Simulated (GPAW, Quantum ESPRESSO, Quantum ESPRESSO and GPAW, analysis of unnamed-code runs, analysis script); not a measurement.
**Do two programs agree on Te_O in Li2O (Fm-3m)? (Quantum ESPRESSO and GPAW)**

Aim: the levels of Te_O in Li2O (Fm-3m) from two independent programs, on the same model: a cell of 81 host atoms with 1 O taken out and 1 Te put in. One script applies the same correction to both.

Main program and level: Quantum ESPRESSO and GPAW; two programs on one cell.

### Step 1. Starting point

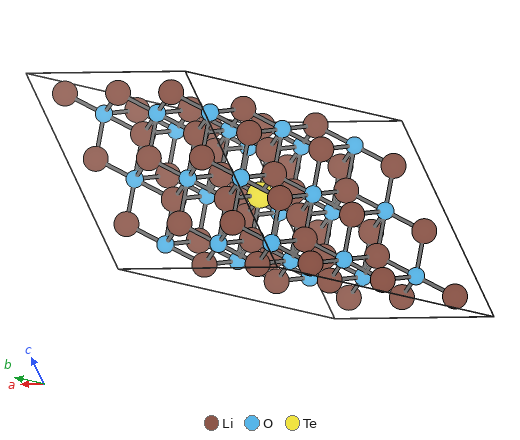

The cell as given, from a free direction (lithium brown, oxygen blue, tellurium yellow).

The cell holds 81 atoms: 54 Li, 26 O and 1 Te. Its edges and angles: a = 9.719 Å, b = 9.719 Å, c = 9.719 Å, α = 60.0°, β = 60.0°, γ = 60.0°. It derives from Li2O (space group Fm-3m). Nearest the centre at fractional (0.667, 0.333, 0.667): Te72 at 0.00 Å, Li31 at 1.98 Å, Li68 at 1.98 Å, Li44 at 1.98 Å, Li62 at 1.98 Å, Li58 at 1.98 Å, Li34 at 1.98 Å, Li40 at 1.98 Å.

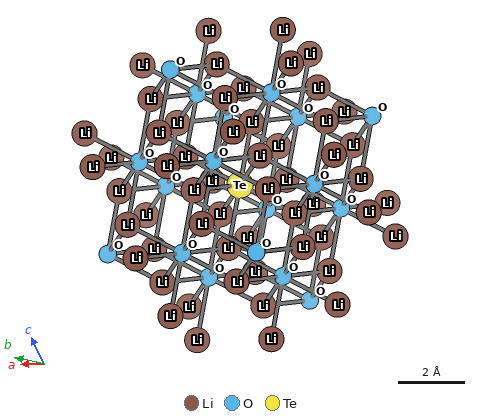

The atoms within 5 Å of the centre.

Structure file:

```
CELL_PARAMETERS angstrom
0.00000 6.87259 6.87259
6.87259 0.00000 6.87259
6.87259 6.87259 0.00000
ATOMIC_POSITIONS crystal
Li 0.25000 0.25000 0.25000
Li 0.08333 0.08333 0.08333
O 0.00000 0.00000 0.00000
Li 0.25000 0.25000 0.58333
Li 0.08333 0.08333 0.41667
O 0.00000 0.00000 0.33333
Li 0.25000 0.25000 0.91667
Li 0.08333 0.08333 0.75000
O 0.00000 0.00000 0.66667
Li 0.25000 0.58333 0.25000
Li 0.08333 0.41667 0.08333
O 0.00000 0.33333 0.00000
Li 0.25000 0.58333 0.58333
Li 0.08333 0.41667 0.41667
O 0.00000 0.33333 0.33333
Li 0.25000 0.58333 0.91667
Li 0.08333 0.41667 0.75000
O 0.00000 0.33333 0.66667
Li 0.25000 0.91667 0.25000
Li 0.08333 0.75000 0.08333
O 0.00000 0.66667 0.00000
Li 0.25000 0.91667 0.58333
Li 0.08333 0.75000 0.41667
O 0.00000 0.66667 0.33333
Li 0.25000 0.91667 0.91667
Li 0.08333 0.75000 0.75000
O 0.00000 0.66667 0.66667
Li 0.58333 0.25000 0.25000
Li 0.41667 0.08333 0.08333
O 0.33333 0.00000 0.00000
Li 0.58333 0.25000 0.58333
Li 0.41667 0.08333 0.41667
O 0.33333 0.00000 0.33333
Li 0.58333 0.25000 0.91667
Li 0.41667 0.08333 0.75000
O 0.33333 0.00000 0.66667
Li 0.58333 0.58333 0.25000
Li 0.41667 0.41667 0.08333
O 0.33333 0.33333 0.00000
Li 0.58333 0.58333 0.58333
Li 0.41667 0.41667 0.41667
O 0.33333 0.33333 0.33333
Li 0.58333 0.58333 0.91667
Li 0.41667 0.41667 0.75000
O 0.33333 0.33333 0.66667
Li 0.58333 0.91667 0.25000
Li 0.41667 0.75000 0.08333
O 0.33333 0.66667 0.00000
Li 0.58333 0.91667 0.58333
Li 0.41667 0.75000 0.41667
O 0.33333 0.66667 0.33333
Li 0.58333 0.91667 0.91667
Li 0.41667 0.75000 0.75000
O 0.33333 0.66667 0.66667
Li 0.91667 0.25000 0.25000
Li 0.75000 0.08333 0.08333
O 0.66667 0.00000 0.00000
Li 0.91667 0.25000 0.58333
Li 0.75000 0.08333 0.41667
O 0.66667 0.00000 0.33333
Li 0.91667 0.25000 0.91667
Li 0.75000 0.08333 0.75000
O 0.66667 0.00000 0.66667
Li 0.91667 0.58333 0.25000
Li 0.75000 0.41667 0.08333
O 0.66667 0.33333 0.00000
Li 0.91667 0.58333 0.58333
Li 0.75000 0.41667 0.41667
O 0.66667 0.33333 0.33333
Li 0.91667 0.58333 0.91667
Li 0.75000 0.41667 0.75000
Te 0.66667 0.33333 0.66667
Li 0.91667 0.91667 0.25000
Li 0.75000 0.75000 0.08333
O 0.66667 0.66667 0.00000
Li 0.91667 0.91667 0.58333
Li 0.75000 0.75000 0.41667
O 0.66667 0.66667 0.33333
Li 0.91667 0.91667 0.91667
Li 0.75000 0.75000 0.75000
O 0.66667 0.66667 0.66667
```

The host's dielectric constants go in as inputs: 2.94 for the electrons alone, 7.43 with the ions, from a response run on this crystal (DFPT, PBEsol, ph.x of Quantum ESPRESSO) at that run's own cell.

The cell's shortest repeat is 9.7 Å.

### Step 2. Quantum ESPRESSO: the charge states

Each charge needs its own total energy at its own relaxed structure. The first state starts from small random displacements of the atoms near the defect, and the others from the structure of a charge already relaxed. A uniform background keeps charged cells neutral.

Method: Quantum ESPRESSO plane-wave DFT, PBEsol, GBRV 1.5 PBEsol potentials. One state in full; the table below says how the others differ.

pw.in reads:

```
&CONTROL
  calculation = 'relax'
  prefix = 'pwscf'
  outdir = './tmp'
  pseudo_dir = './pseudo'
  tprnfor = .true.
  disk_io = 'low'
  nstep = 70
  forc_conv_thr = 0.00078
  etot_conv_thr = 0.0001
/
&SYSTEM
  ibrav = 0
  nat = 81
  ntyp = 3
  ecutwfc = 40
  ecutrho = 324
  nbnd = 167
  occupations = 'fixed'
  nspin = 2
  starting_magnetization(1) = 0.1667
  starting_magnetization(2) = 0.0833
  starting_magnetization(3) = 0.0833
  tot_magnetization = 1
  tot_charge = -1
  nosym = .true.
/
&ELECTRONS
  conv_thr = 8d-08
  electron_maxstep = 100
  mixing_beta = 0.3
/
&IONS
  ion_dynamics = 'bfgs'
/
ATOMIC_SPECIES
Li     6.9400 li_pbesol_v1.4.uspp.F.UPF
O     15.9990 o_pbesol_v1.2.uspp.F.UPF
Te   127.6000 te_pbesol_v1.uspp.F.UPF
CELL_PARAMETERS angstrom
   0.0000000000    6.8725859232    6.8725859232
   6.8725859232    0.0000000000    6.8725859232
   6.8725859232    6.8725859232    0.0000000000
ATOMIC_POSITIONS crystal
Li     0.2491716054    0.2508713711    0.2490896672
Li     0.0838459849    0.0811053983    0.0845250181
[... 6 atom lines left out ...]
O      0.0095094961   -0.0093192838    0.6668541001
[... 21 atom lines left out ...]
Li     0.5681993280    0.2347468701    0.5672410151
[... 2 atom lines left out ...]
Li     0.5669263214    0.2356372295    0.9620216330
[... 5 atom lines left out ...]
Li     0.5671248569    0.6301418149    0.5678112158
[... 3 atom lines left out ...]
Li     0.3707505249    0.4321104595    0.7647977521
[... 12 atom lines left out ...]
O      0.6661236602   -0.0089805588    0.0096363339
Li     0.9629346565    0.2348468994    0.5678180042
[... 3 atom lines left out ...]
Li     0.7647910173    0.0380368592    0.7659599323
O      0.6665452611   -0.0094832552    0.6668850908
[... 4 atom lines left out ...]
Li     0.7657111029    0.4332752168    0.3697326049
[... 2 atom lines left out ...]
Li     0.7645794070    0.4323795050    0.7665310257
Te     0.6669323745    0.3341446981    0.6657787275
[... 8 atom lines left out ...]
O      0.6661867105    0.6766539667    0.6671918658
K_POINTS crystal
1
0.25 0.25 0.25 1.0
```

pp_potential.in reads:

```
&INPUTPP
  prefix = 'pwscf'
  outdir = './tmp'
  filplot = 'potential.dat'
  plot_num = 11
/
&PLOT
  nfile = 1
  filepp(1) = 'potential.dat'
  iflag = 3
  output_format = 6
  fileout = 'potential.cube'
/
```

On the command line:

```
$ OMP_NUM_THREADS=1 mpirun -n 4 pw.x -in pw.in > pw.out
$ OMP_NUM_THREADS=1 mpirun -n 4 pp.x -in pp_potential.in > pp_potential.out
```

The program printed:

```text
[shortened: banners, details of potentials and solvers, and blank lines are left out]
     Message from routine setup:
     the system is metallic, specify occupations
     one sub-group per band group will be used
     scalapack distributed-memory algorithm (size of sub-group:  2*  2 procs)
     bravais-lattice index     =            0
     lattice parameter (alat)  =      18.3668  a.u.
     unit-cell volume          =    4381.1400 (a.u.)^3
     number of atoms/cell      =           81
     number of atomic types    =            3
     number of electrons       =       325.00 (up: 163.00, down: 162.00)
     number of Kohn-Sham states=          167
     kinetic-energy cutoff     =      40.0000  Ry
     charge density cutoff     =     324.0000  Ry
     scf convergence threshold =      8.0E-08
     mixing beta               =       0.3000
     number of iterations used =            8  plain     mixing
     energy convergence thresh.=      1.0E-04
[...]
k = 0.1768 0.1768 0.1768 ( 18717 PWs)   bands (ev):
   -39.2476 -39.1916 -39.1719 -39.1712 -39.1376 -39.1327 -39.1323 -39.1267
[...]
highest occupied, lowest unoccupied level (ev):     8.3906    8.5440
!    total energy              =   -1646.44850587 Ry
     estimated scf accuracy    <          3.5E-10 Ry
[...]
total magnetization       =     1.00 Bohr mag/cell
     absolute magnetization    =     1.15 Bohr mag/cell
     convergence has been achieved in   9 iterations
     Forces acting on atoms (cartesian axes, Ry/au):
     atom    1 type  1   force =     0.00011832   -0.00006198    0.00002762
[...]
Total force =     0.002791     Total SCF correction =     0.000025
[...]
bfgs converged in   7 scf cycles and   6 bfgs steps
[...]
End of BFGS Geometry Optimization
     Final energy             =   -1646.4485058662 Ry
[...]
ATOMIC_POSITIONS (crystal)
Li               0.2490517492        0.2512393727        0.2492263127
[...]
JOB DONE.
```

It took 16 min on 4 MPI ranks of Arm Neoverse V1, shared host; peak memory 1.9 GiB.

The runs, on 4 MPI ranks of Arm Neoverse V1, shared host:

```tsv
charge	moment held (μB)	k-points	occupations	outcome	force calls	largest force component (eV/Å)	time
0	no spin	one point at (¼, ¼, ¼)	fixed	converged	13	0.019	13 min
−1	1	one point at (¼, ¼, ¼)	fixed	converged	7	0.015	16 min
+1	1	one point at (¼, ¼, ¼)	fixed	not converged	-	-	15 min
+1	1	one point at (¼, ¼, ¼)	0.01 eV wide	converged	9	0.020	22 min
```

### Step 3. GPAW: the charge states

Each charge needs its own total energy at its own relaxed structure. GPAW starts from the structures that Quantum ESPRESSO relaxed in the same cell. A uniform background keeps charged cells neutral.

Method: GPAW plane-wave PAW DFT, PBEsol. One state in full; the table below says how the others differ.

run.py reads:

```python
import numpy as np
from ase.io import read, write
from ase.parallel import parprint, world
from gpaw import GPAW, PW
from gpaw import setup_paths
from ase.optimize import BFGS

setup_paths.insert(0, '.')
atoms = read('structure.xyz')
magmoms = np.zeros(len(atoms))
magmoms[[71, 43, 67, 61, 57]] = 1 / 5
atoms.set_initial_magnetic_moments(magmoms)
calc = GPAW(mode=PW(550),
            xc='PBEsol',
            kpts=[[0.25, 0.25, 0.25]],
            charge=-1,
            occupations={'name': 'fermi-dirac', 'width': 0.001, 'fixmagmom': True},
            nbands=117,
            convergence={'density': 1e-05, 'forces': 0.001},
            maxiter=150,
            symmetry='off',
            txt='gpaw.txt')
atoms.calc = calc
opt = BFGS(atoms, trajectory='relax.traj', logfile='-')
done = opt.run(fmax=0.02, steps=80)
parprint('Converged:', done)
energy = atoms.get_potential_energy()
forces = atoms.get_forces()
parprint(f'Energy: {energy:.6f} eV, largest force {np.linalg.norm(forces, axis=1).max():.4f} eV/A')
calc.write('gs.gpw')
write('final.xyz', atoms)
parprint('Moments:', atoms.get_magnetic_moments().round(3))
for s in range(calc.get_number_of_spins()):
    parprint('Levels (eV), spin', s, calc.get_eigenvalues(kpt=0, spin=s)[-16:].round(3))
field = calc.get_electrostatic_potential()
if world.rank == 0:
    np.save('potential.npy', field)
field = calc.get_pseudo_density()
if world.rank == 0:
    np.save('density.npy', field)
field = calc.get_pseudo_density(spin=0) - calc.get_pseudo_density(spin=1)
if world.rank == 0:
    np.save('spin.npy', field)
```

structure.xyz reads:

```xyz
81
Lattice="0.0 6.87258592309572 6.87258592309572 6.87258592309572 0.0 6.87258592309572 6.87258592309572 6.87258592309572 0.0" Properties=species:S:1:pos:R:3 pbc="T T T"
Li       3.43949342       3.42445879       3.43829372
Li       1.13656176       1.15944953       1.13294324
[... 6 atom lines left out ...]
O        4.52075329       4.64526609       0.00034201
[... 21 atom lines left out ...]
Li       5.50868449       7.79850541       5.51228257
[... 2 atom lines left out ...]
Li       8.23303968      10.51384208       5.51184469
[... 4 atom lines left out ...]
O        2.35570274       2.28728226       4.51841465
Li       8.23522025       7.79695632       8.23154247
[... 3 atom lines left out ...]
Li       8.23203594       7.80248199       5.51513148
[... 12 atom lines left out ...]
O        0.00457561       4.64229954       4.51880359
Li       5.51222292      10.52289356       8.23399552
[... 3 atom lines left out ...]
Li       5.52039916      10.52399234       5.51477883
[... 5 atom lines left out ...]
Li       5.51541940       7.80098072       8.24143137
[... 2 atom lines left out ...]
Li       8.24218161      10.52669873       8.23300769
Te       6.87255526       9.16001396       6.87827587
[... 8 atom lines left out ...]
O        9.23463653       9.15524435       9.23030001
```

On the command line:

```
$ gpaw-setup -f PBEsol Li O Te
$ OMP_NUM_THREADS=1 mpirun -n 4 gpaw python run.py > stdout
```

The program printed:

```text
[shortened: banners, details of potentials and solvers, and blank lines are left out]
Input parameters:
  mode=PW(ecut=550.0),
  charge=-1,
  convergence={'density': 1e-05, 'forces': 0.001},
  kpts=KPoints(kpts=array([[0.25, 0.25, 0.25]])),
  maxiter=150,
  nbands=117,
  occupations=Occupations(name='fermi-dirac', width=0.001, fixmagmom=True),
  symmetry=Symmetry(point_group=False, time_reversal=False),
  xc=XC(name='PBEsol')
Atoms  # Å, Bohr magnetons
|    | symbol |         x |         y |         z |    initial magnetic moments |
|  0 |     Li |  3.439493 |  3.424459 |  3.438294 | ( 0.0000,  0.0000,  0.0000) |
[...]
Unit cell  # Å
| periodic |        x |        y |        z |  lengths |    angles |
|      yes | 0.000000 | 6.872586 | 6.872586 | 9.719304 | 60.000000 |
|      yes | 6.872586 | 0.000000 | 6.872586 | 9.719304 | 60.000000 |
|      yes | 6.872586 | 6.872586 | 0.000000 | 9.719304 | 60.000000 |
[...]
|  0.00253 |  0.01119 |  0.00086 |  # Li   0
[...]
SCF iterations
|iter     | |      energy | eigst |  dens |force |  magmom |
[...]
Converged in 9 steps
[...]
Energy contributions relative to reference atoms: (reference = -248450.986077)
Energy contributions:
  Kinetic:         540.279266
  Coulomb:        -457.521206
  Zero:              3.326487
  External:          0.000000
  Xc:             -467.133944
  Entropy:          -0.000000
[...]
Free energy:    -381.049398
  Extrapolated:   -381.049398
[...]
Total magnetic moment: (0.000000, 0.000000, 1.000000)
Local magnetic moments
|        x |        y |         z |
| 0.000000 | 0.000000 |  0.006317 |  # Li   0
[...]
Fermi levels: 6.885, 6.494
[...]
| band index |      eig [eV] | occ [0-1] |      eig [eV] | occ [0-1] |
|          0 |       -13.996 |     1.000 |       -13.997 |     1.000 |
[...]
Gap: 0.156 eV
[...]
Forces  # eV/Ang
|        x |        y |        z |
|  0.00313 |  0.00326 |  0.00089 |  # Li   0
[key lines of the parts left out:]
dipole moment: (-5.884806, -326.126471, -6.462650)  # |e|*Ang
```

The runs, on 4 MPI ranks of Arm Neoverse V1, shared host:

```tsv
charge	moment held (μB)	k-points	occupations	outcome	force calls	largest force component (eV/Å)
0	no spin	one point at (¼, ¼, ¼)	0.001 eV wide	converged	3	0.015
−1	1	one point at (¼, ¼, ¼)	0.001 eV wide	converged	3	0.0078
+1	1	one point at (¼, ¼, ¼)	0.01 eV wide	converged	3	0.0099
```

### Step 4. Corrections

A charged cell interacts with its periodic copies and the background. The energy of a point charge, screened by the host's static dielectric constant, removes the leading part. The potential at far atoms (Gaussian weight of 0.7 Å), less the host's and less the model's, gives a shift, which enters times the charge. Each program has its own host run, band edges and elemental references.

Quantum ESPRESSO, by state, in eV:

```tsv
charge	moment (μB)	energy over the host, electrons at the valence top	point-charge term	shift at far sites	its spread	correction
0	0	84.412	0.000	0.217	0.139	0.000
−1	1	90.079	0.323	0.345	0.162	-0.021
+1	1	82.882	0.323	0.188	0.139	0.511
```

GPAW, by state, in eV:

```tsv
charge	moment (μB)	energy over the host, electrons at the valence top	point-charge term	shift at far sites	its spread	correction
0	0	9.271	0.000	0.219	0.138	0.000
−1	1	14.923	0.323	0.344	0.164	-0.020
+1	1	7.739	0.323	0.182	0.136	0.506
```

### Step 5. Side by side

Gap and levels in eV, each from its own valence top; in brackets without the correction:

```tsv
program	gap	(+1/0)	(0/−1)
Quantum ESPRESSO	4.891	1.019 (1.530)	5.646 (5.667)
GPAW	4.871	1.027 (1.533)	5.632 (5.652)
```

Formation energies in eV, Fermi level at the valence top, the exchanged atoms taken from or given to their elements:

```tsv
charge	Quantum ESPRESSO	GPAW	difference
+1	6.610	6.604	-0.006
0	7.628	7.631	0.003
−1	13.274	13.262	-0.012
```

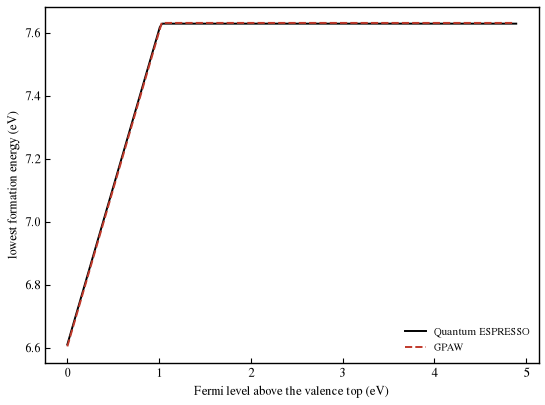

Lowest formation energy against the Fermi level, by program.

### Step 6. Results

| Property | Result |
| --- | --- |
| difference in the gap | 0.020 eV |
| largest difference in a level | 0.014 eV |
| largest difference in a formation energy | 0.012 eV |

The corrected levels differ by at most 0.014 eV, at (0/−1), the gaps by 0.020 eV and the formation energies by 0.012 eV. Quantum ESPRESSO gives (+1/0) at 1.02 eV above the valence top, in a gap of 4.89 eV (charges −1 to +1 were run). GPAW gives (+1/0) at 1.03 eV above the valence top, in a gap of 4.87 eV (charges −1 to +1 were run). From the first structures the second relaxations gained under 0.001 eV. The remarks that follow take the numbers of Quantum ESPRESSO. Of the steps between neighbouring charges, (0/−1) (5.65 eV) lies outside the gap. Where such a step puts a carrier into a host band, it costs more at these k-points than at the band edge (no band-filling term is applied), and its value means little; where the carrier stays bound, the too small gap or a large relaxation puts the step outside. At charge −1 the highest filled level, taken at these k-points, reaches the height of the host's conduction bottom or passes it, so a bound state there is at best a resonance with the band. The potential shift scatters over the far sites; times the charge that is up to 0.16 eV, a measure of how far the corrections hold. The foreign element is taken from its own standard phase; compounds that it forms with the host's elements would lower its chemical potential, for oxides and fluorides by several eV, and raise these energies as much. The elemental reference is the O2 molecule, taken at 0 K, with no correction of the binding and no zero-point energy. Core time for the states listed: 4.4 h with Quantum ESPRESSO, the first from displaced ideal sites and the others chained to it, on shared hosts. Agreement tests the programs, not the model: both share the functional, the cell, the sampling and the correction. Keep in mind: one k-point off the zone centre stands for the whole zone; PBEsol makes the gap too small and tends to spread out bound carriers; spin–orbit coupling, which can matter with heavy atoms, is left out.

[Logs are printed without paths, hosts, clocks, repeated set-up lines and the standing remarks that a program may print on its own settings, such as how far it seeks lower states.]

[Hosts, paths, dates, database ids (printed as entryN), source tags and the programs' standing remarks are cut or masked in the printed files.]

[Where a table of states has a column of steps, it counts the stored structures, which are thinned; the runs took as many ionic steps or more.]

[For some hosts the program warned that the k-mesh of the response run may be too coarse for force constants and the static dielectric constant; such warnings are not shown here.]

[This study's Quantum ESPRESSO runs used version 7.5.]
